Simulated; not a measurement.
# Counting the atoms in a cell of SrHfO₃

SrHfO₃ (space group Pm3̄m, No. 221), a = 4.068 Å. This is the relaxed structure, by LDA.

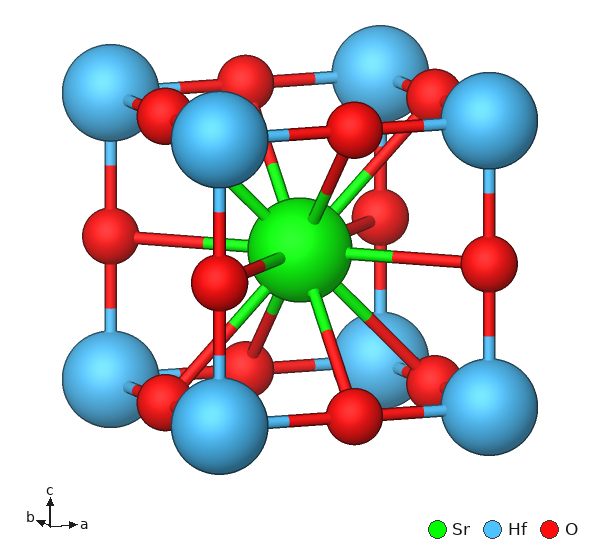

An atom on a face belongs half to this cell, one on an edge a quarter and one at a corner an eighth, since the neighbouring cells share it. That gives:

| element | place | drawn | share of each | atoms |
| --- | --- | --- | --- | --- |
| Sr | inside | 1 | 1 | 1 |
| Hf | at a corner | 8 | 1/8 | 1 |
| O | on an edge | 12 | 1/4 | 3 |

So the cell holds 1 Sr, 1 Hf and 3 O, which is one formula unit of SrHfO₃.

Its volume is 67.33 Å³ and the atoms in it weigh 314.11 u, so the density is 314.11 × 1.6605 / 67.33 = 7.75 g/cm³.

The run (cell relaxation, LDA, SrHfO3, 5 atoms, k-mesh 6×6×6, cutoff 420 eV) took 6.6 s on 4 threads of Arm Neoverse V2, shared host.
